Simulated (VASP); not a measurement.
# Se and Te side by side

Se and Te in one structure type (P3₁21), both computed with r²SCAN in VASP. They differ in one element alone, Se and Te, which stand in one column of the periodic table. Each panel has its zero at its own valence-band top.

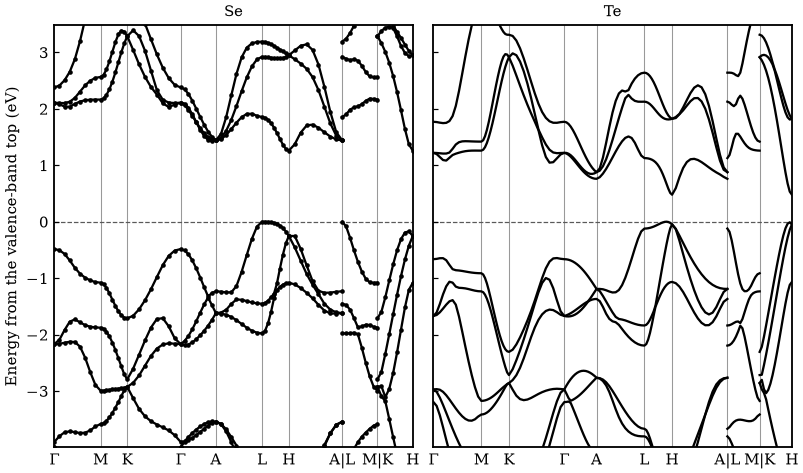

| compound | a (Å) | gap on the path (eV) | kind | valence top | conduction bottom |
| --- | --- | --- | --- | --- | --- |
| Se | 4.37 | 1.26 | indirect | L | H |
| Te | 4.61 | 0.48 | indirect | between H and L (about 20 % of the way from H) | H |

From Se to Te the gap falls, from 1.26 to 0.48 eV. Both gaps are indirect on this path. Spin–orbit coupling is left out, which matters most for the heaviest of them.

What the underlying runs cost (VASP, SCF and bands, r2SCAN, 3 atoms), on shared hosts:

| formula | k-mesh | cutoff | hardware | wall time |
| --- | --- | --- | --- | --- |
| Se | 6×6×4 | 350 eV | 4 MPI ranks of AMD EPYC 9R45 (Zen 5) | 26 s |
| Te | 5×5×4 | 400 eV | 2 MPI ranks of AMD EPYC 7R43 (Zen 3) | 11 min |
